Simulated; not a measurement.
Single-point calculation of InGaAs2 (part 1 of 2)

- system: InGaAs2 (R3m, 64 atoms in the cell)
- method: DFT PBE, scalar-relativistic, plane waves, PAW, no spin polarisation

The structure derives from a Materials Project entry.

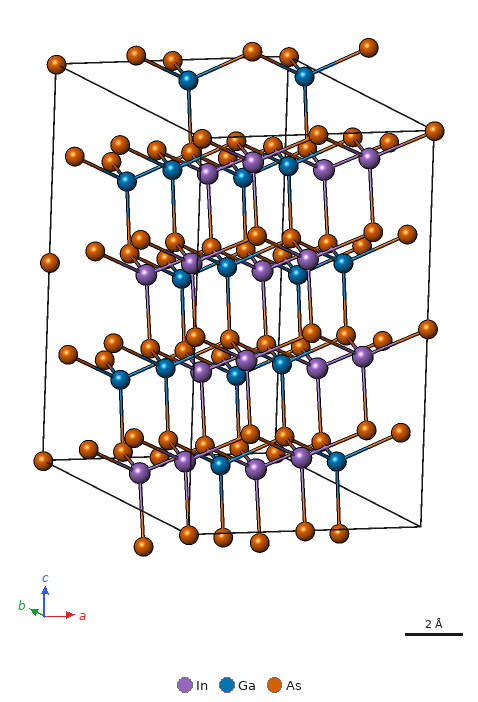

**Figure 1.** The input geometry (ball-and-stick view of the cell of the calculation, seen slightly off an axis; bonded neighbours outside the cell are drawn too). An atom can appear more than once, as a periodic image. Near neighbours in the periodic cell (some may lie outside the picture): In has 4 As at 2.62 to 2.68 Å; Ga has 4 As at 2.48 to 2.56 Å; As has 1 Ga at 2.48 Å and 3 In at 2.62 Å; As has 3 Ga at 2.56 Å and 1 In at 2.68 Å.

Input file:
```yaml
crystal:
  lattice:
    - [4.22883, 7.324548, 0.0]
    - [0.0, -2.441516, -13.801021]
    - [-12.68649, 7.324548, -1.0e-06]
  atoms:
    - { symbol: In, position: [0.765679, 0.062715, 0.921893] }
    - { symbol: In, position: [0.265679, 0.062715, 0.921893] }
    - { symbol: In, position: [0.515678, 0.062713, 0.671893] }
    - { symbol: In, position: [0.390678, 0.562713, 0.796893] }
    - { symbol: In, position: [0.015679, 0.062715, 0.671893] }
    - { symbol: In, position: [0.890679, 0.562715, 0.796893] }
    - { symbol: In, position: [0.265678, 0.062713, 0.421893] }
    - { symbol: In, position: [0.140678, 0.562713, 0.546893] }
    - { symbol: In, position: [0.765679, 0.062715, 0.421893] }
    - { symbol: In, position: [0.640679, 0.562715, 0.546893] }
    - { symbol: In, position: [0.015678, 0.062713, 0.171893] }
    - { symbol: In, position: [0.890678, 0.562713, 0.296893] }
    - { symbol: In, position: [0.515679, 0.062715, 0.171893] }
    - { symbol: In, position: [0.390679, 0.562715, 0.296893] }
    - { symbol: In, position: [0.640678, 0.562713, 0.046893] }
    - { symbol: In, position: [0.140679, 0.562715, 0.046893] }
    - { symbol: Ga, position: [0.953204, 0.812816, 0.984401] }
    - { symbol: Ga, position: [0.453204, 0.812815, 0.984401] }
    - { symbol: Ga, position: [0.703204, 0.812815, 0.734401] }
    - { symbol: Ga, position: [0.578204, 0.312816, 0.859401] }
    - { symbol: Ga, position: [0.203204, 0.812815, 0.734401] }
    - { symbol: Ga, position: [0.078204, 0.312816, 0.859401] }
    - { symbol: Ga, position: [0.453204, 0.812816, 0.484401] }
    - { symbol: Ga, position: [0.328204, 0.312816, 0.609401] }
    - { symbol: Ga, position: [0.953204, 0.812816, 0.484401] }
    - { symbol: Ga, position: [0.828204, 0.312816, 0.609401] }
    - { symbol: Ga, position: [0.203204, 0.812816, 0.234401] }
    - { symbol: Ga, position: [0.078204, 0.312816, 0.359401] }
    - { symbol: Ga, position: [0.703204, 0.812816, 0.234401] }
    - { symbol: Ga, position: [0.578204, 0.312816, 0.359401] }
    - { symbol: Ga, position: [0.828204, 0.312816, 0.109401] }
    - { symbol: Ga, position: [0.328204, 0.312816, 0.109401] }
    - { symbol: As, position: [0.998218, 0.992873, 0.999406] }
    - { symbol: As, position: [0.498218, 0.992873, 0.999406] }
    - { symbol: As, position: [0.748218, 0.992873, 0.749406] }
    - { symbol: As, position: [0.623218, 0.492873, 0.874406] }
    - { symbol: As, position: [0.248218, 0.992873, 0.749406] }
    - { symbol: As, position: [0.123218, 0.492873, 0.874406] }
    - { symbol: As, position: [0.498218, 0.992873, 0.499406] }
    - { symbol: As, position: [0.373218, 0.492873, 0.624406] }
    - { symbol: As, position: [0.998218, 0.992873, 0.499406] }
    - { symbol: As, position: [0.873218, 0.492873, 0.624406] }
    - { symbol: As, position: [0.248218, 0.992873, 0.249406] }
    - { symbol: As, position: [0.123218, 0.492873, 0.374406] }
    - { symbol: As, position: [0.748219, 0.992875, 0.249406] }
    - { symbol: As, position: [0.623219, 0.492875, 0.374406] }
    - { symbol: As, position: [0.873218, 0.492873, 0.124406] }
    - { symbol: As, position: [0.373218, 0.492873, 0.124406] }
    - { symbol: As, position: [0.814149, 0.256596, 0.93805] }
    - { symbol: As, position: [0.314149, 0.256596, 0.93805] }
    - { symbol: As, position: [0.564149, 0.256596, 0.68805] }
    - { symbol: As, position: [0.439149, 0.756596, 0.81305] }
    - { symbol: As, position: [0.064149, 0.256596, 0.68805] }
    - { symbol: As, position: [0.939149, 0.756596, 0.81305] }
    - { symbol: As, position: [0.314149, 0.256596, 0.43805] }
    - { symbol: As, position: [0.189149, 0.756596, 0.56305] }
    - { symbol: As, position: [0.814149, 0.256596, 0.43805] }
    - { symbol: As, position: [0.689149, 0.756596, 0.56305] }
    - { symbol: As, position: [0.064149, 0.256596, 0.18805] }
    - { symbol: As, position: [0.939149, 0.756596, 0.31305] }
    - { symbol: As, position: [0.564149, 0.256596, 0.18805] }
    - { symbol: As, position: [0.439149, 0.756596, 0.31305] }
    - { symbol: As, position: [0.689149, 0.756596, 0.06305] }
    - { symbol: As, position: [0.189149, 0.756596, 0.06305] }
basis:
  ecutwfc: 420
  fft_grid_basis: typed
kpoints:
  mp_grid: { grid: [2, 1, 1] }
hamiltonian:
  xc: pbe
  pseudopotentials: { kind: paw }
scf:
  occupations: { method: gaussian, width: 0.05 }
output:
  forces: true
  stress: false
  eigenvalues: true
  bader: false
  write_density: true
  volumetric_format: npy
```

Machine: 8 threads of Arm Neoverse N1, 98 GiB of memory available, shared host.

Command:
```bash
dft run input.yaml --threads 8 --pin off --max-ram 16384MiB --backend cpu --events-out ev --progress --plain --runs-dir out
```

The program's output:
```
Warning: the atoms were moved onto the symmetric positions of the space group found under crystal.symmetry.tolerance 1.0e-5 (fractional; no operation is sought that the atoms, as they stand in a round, miss by more than twice it, and no atom is moved by as much as it), and the run uses the moved positions. Before a round's move an operation carried an atom to 2.80e-5 Å from where it should land, the largest such distance. Atom 44 (counting from 0) moved farthest, by 2.45e-5 Å; the longest move in fractions of the cell, of whichever atom, is 0.19 of the tolerance, in 1 round. To run the atoms as typed, lower crystal.symmetry.tolerance until the operations that they miss are no longer found, or set crystal.symmetry.detect: false (a key that needs symmetry detection or time reversal refuses this as the deck is read). The positions used, in the order of the run's atom list: position: [0.7656785625, 0.06271412499999998, 0.921893]; position: [0.2656785625, 0.06271412499999998, 0.921893]; position: [0.5156785625, 0.06271412499999998, 0.671893]; position: [0.3906785625, 0.562714125, 0.796893]; position: [0.0156785625, 0.06271412499999998, 0.671893]; position: [0.8906785625, 0.562714125, 0.796893]; position: [0.2656785625, 0.06271412499999998, 0.421893]; position: [0.1406785625, 0.562714125, 0.546893]; position: [0.7656785625, 0.06271412499999998, 0.421893]; position: [0.6406785625, 0.562714125, 0.546893]; position: [0.0156785625, 0.06271412499999998, 0.171893]; position: [0.8906785625, 0.562714125, 0.296893]; position: [0.5156785625, 0.06271412499999998, 0.171893]; position: [0.3906785625, 0.562714125, 0.296893]; position: [0.6406785625, 0.562714125, 0.046893]; position: [0.1406785625, 0.562714125, 0.046893]; position: [0.953204, 0.8128158125, 0.984401]; position: [0.453204, 0.8128158125, 0.984401]; position: [0.703204, 0.8128158125, 0.734401]; position: [0.578204, 0.3128158125, 0.859401]; position: [0.203204, 0.8128158125, 0.734401]; position: [0.078204, 0.3128158125, 0.859401]; position: [0.453204, 0.8128158125, 0.484401]; position: [0.328204, 0.3128158125, 0.609401]; position: [0.953204, 0.8128158125, 0.484401]; position: [0.828204, 0.3128158125, 0.609401]; position: [0.203204, 0.8128158125, 0.234401]; position: [0.078204, 0.3128158125, 0.359401]; position: [0.703204, 0.8128158125, 0.234401]; position: [0.578204, 0.3128158125, 0.359401]; position: [0.828204, 0.3128158125, 0.109401]; position: [0.328204, 0.3128158125, 0.109401]; position: [0.9982181250000001, 0.99287325, 0.999406]; position: [0.498218125, 0.99287325, 0.999406]; position: [0.7482181250000001, 0.99287325, 0.749406]; position: [0.6232181250000001, 0.49287325, 0.874406]; position: [0.24821812500000004, 0.99287325, 0.749406]; position: [0.12321812500000004, 0.49287325, 0.874406]; position: [0.498218125, 0.99287325, 0.499406]; position: [0.373218125, 0.49287325, 0.624406]; position: [0.9982181250000001, 0.99287325, 0.499406]; position: [0.8732181250000001, 0.49287325, 0.624406]; position: [0.24821812500000004, 0.99287325, 0.249406]; position: [0.12321812500000004, 0.49287325, 0.374406]; position: [0.7482181250000001, 0.99287325, 0.249406]; position: [0.6232181250000001, 0.49287325, 0.374406]; position: [0.8732181250000001, 0.49287325, 0.124406]; position: [0.373218125, 0.49287325, 0.124406]; position: [0.814149, 0.256596, 0.93805]; position: [0.314149, 0.256596, 0.93805]; position: [0.564149, 0.256596, 0.68805]; position: [0.439149, 0.756596, 0.81305]; position: [0.064149, 0.256596, 0.68805]; position: [0.939149, 0.756596, 0.81305]; position: [0.314149, 0.256596, 0.43805]; position: [0.189149, 0.756596, 0.56305]; position: [0.814149, 0.256596, 0.43805]; position: [0.689149, 0.756596, 0.56305]; position: [0.064149, 0.256596, 0.18805]; position: [0.939149, 0.756596, 0.31305]; position: [0.564149, 0.256596, 0.18805]; position: [0.439149, 0.756596, 0.31305]; position: [0.689149, 0.756596, 0.06305]; position: [0.189149, 0.756596, 0.06305];
Engine: dft, aarch64-unknown-linux-gnu
Pseudopotentials: kind: paw
Pseudopotential: In, paw, valence charge 13, recommended cutoff 420 eV (normal), In.paw
Pseudopotential: Ga, paw, valence charge 13, recommended cutoff 420 eV (normal), Ga.paw
Pseudopotential: As, paw, valence charge 15, recommended cutoff 420 eV (normal), As.paw
Functional definition: PBE
  parameter kappa = 0.804
  parameter beta = 0.06672455060314922
  exchange = pbe_x(kappa = kappa, mu = beta*pi^2/3)
  correlation = pbe_c(beta = beta)
Crystal: 64 atoms, lattice volume = 1709.906 Å³
Basis set: ecut = 420 eV, 33435 PW (Γ), exchange–correlation on 120×192×200 points (8 copies of the dense FFT grid, shifted against one another)
Bands: 538, of which v1, the nominal top of the filled ones, is band 448 counted from 1 (447 counted from 0)
Symmetry: 16 space group operations
Space group: R3m (ITA 160), of the structure as read, at distance tolerance 1.2e-4 Å
k-points: 2
Non-local potential: In, projectors of the file, l = 0: 2, l = 1: 2, l = 2: 2, l = 3: 2
Non-local potential: Ga, projectors of the file, l = 0: 2, l = 1: 2, l = 2: 3, l = 3: 1
Non-local potential: As, projectors of the file, l = 0: 2, l = 1: 2, l = 2: 3, l = 3: 1
PAW form: soft (Blöchl's): semilocal exchange-correlation on the pseudo side does not see the compensation charge
PAW one-centre angular grid: In, 590 points (default); XC on 64 Gauss nodes
PAW one-centre angular grid: Ga, 590 points (default); XC on 64 Gauss nodes
PAW one-centre angular grid: As, 590 points (default); XC on 64 Gauss nodes
Initial density: superposition of atomic densities (neutral atoms: chi_scale 0, normalization atom), corrected by the library's trained network
Initial wavefunctions: pseudopotential atomic-orbital guess
Functional: x = pbe(κ = 0.804, μ = 0.2195149727645171), c = pbe(β = 0.06672455060314922)
SCF iter   1: F=—  HF=-305506.172867 eV  |F-HF|=—  |Δ(HF+E_count)|=         —  Δρ=2.00e-3  dr2=1.37e-1  ethr=1.77e-3  ⟨swp⟩=6.0  Hψ=3870  notcnv=0  defer=4
preconditioner: auto → LDOS  [insulator: Δε(μ)=0.567 eV  Ē_g=13.889 eV  σ=0.050 eV  W_gap=0.51  n_scr=428 (ndim 8)  ℏωp=21.6 eV  f_vac=0.112  D(μ)=23.39/eV (n_scr^D=116)  ε∞_Penn≈3.4  β→1.0]
SCF iter   2: F=—  HF=-305506.119549 eV  |F-HF|=—  |Δ(HF+E_count)|=   5.33e-2  Δρ=1.31e-3  dr2=4.75e-2  ethr=1.53e-5  ⟨swp⟩=2.0  Hψ=1828  notcnv=0  defer=166
SCF iter   3: F=—  HF=-305506.104542 eV  |F-HF|=—  |Δ(HF+E_count)|=   1.50e-2  Δρ=3.97e-4  dr2=6.25e-3  ethr=5.30e-6  ⟨swp⟩=2.0  Hψ=1495  notcnv=0  defer=166
SCF iter   4: F=—  HF=-305506.102256 eV  |F-HF|=—  |Δ(HF+E_count)|=   2.29e-3  Δρ=1.05e-4  dr2=2.52e-4  ethr=6.98e-7  ⟨swp⟩=2.0  Hψ=1487  notcnv=0  defer=166
SCF iter   5: F=—  HF=-305506.101716 eV  |F-HF|=—  |Δ(HF+E_count)|=   5.40e-4  Δρ=3.20e-5  dr2=3.09e-5  ethr=2.81e-8  ⟨swp⟩=2.0  Hψ=1327  notcnv=0  defer=166
SCF iter   6: F=—  HF=-305506.101418 eV  |F-HF|=—  |Δ(HF+E_count)|=   2.99e-4  Δρ=1.24e-5  dr2=4.86e-6  ethr=3.45e-9  ⟨swp⟩=2.0  Hψ=1487  notcnv=0  defer=166
SCF iter   7: F=—  HF=-305506.101417 eV  |F-HF|=—  |Δ(HF+E_count)|=   6.22e-7  Δρ=3.88e-6  dr2=6.83e-7  ethr=5.42e-10  ⟨swp⟩=2.0  Hψ=1487  notcnv=0  defer=166
SCF iter   8: F=-305506.101417 eV  HF=-305506.101417 eV  |F-HF|=6.23e-8  |Δ(HF+E_count)|=   9.59e-8  Δρ=1.37e-6  dr2=8.49e-8  ethr=1.12e-11  ⟨swp⟩=10.0  Hψ=5055  notcnv=0
SCF 1 converged in 8 iterations: F = -305506.101417 eV  dr2 = 8.49e-8
  greatest PAW one-centre occupation: 0.999 electrons in one spin orbital (limit 2), on the As atom at site 63 (counted from 0), in its partial waves of l = 2
```

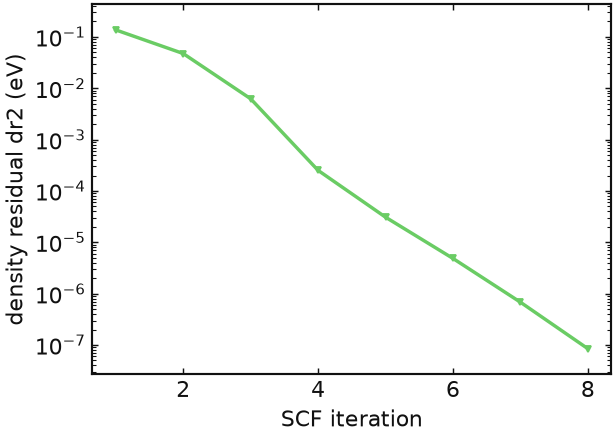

**Figure 2.** Convergence of the self-consistent field: density residual dr2 against the SCF iteration. The residual falls at every step.

```
SCF converged after 8 iterations
Free energy (F): -305506.101417 eV
Harris-Foulkes:  -305506.101417 eV  (|F-HF|=6.23e-8)
Internal energy: -305506.071949 eV  (E = F + TS)
E sigma→0 (E₀):  -305506.086683 eV
Entropy (-TS):   -0.029468 eV (-0.460 meV/atom)
Fermi energy:    7.245600 eV
--- Per-component energies (eV) ---
  E_band       = -10605.958561
  E_kinetic    = 9016.021022
  E_local      = -118427.481957  (includes V_loc(G=0)·N_el)
  E_nonlocal   = -8787.979438
  E_hartree    = 58326.388730
  E_xc         = -7065.801168
  E_vxc        = -5026.989485  (∫ρ·V_xc dr)
  E_paw        = -157039.963686  (= ΣΔE_a)
  E_vpaw       = -4032.303405  (= ΣTr[D̂ρ^β])
  E_aug_tail   = -0.001021  (compensation charges beyond the density's cutoff)
  E_ewald      = -81527.254431
  E_smearing   = -0.029468  (= −TS)
  E_closure    = -0.000000  (closes the sum)
  Σ components = -305506.101417   (vs F -305506.101417, Δ=0.00e0)
```

Time and hardware: the run behind this (64 atoms in its input) needed 47 s (wall time) on 8 threads of Arm Neoverse N1. The machine was shared with other jobs. The program was a development build.
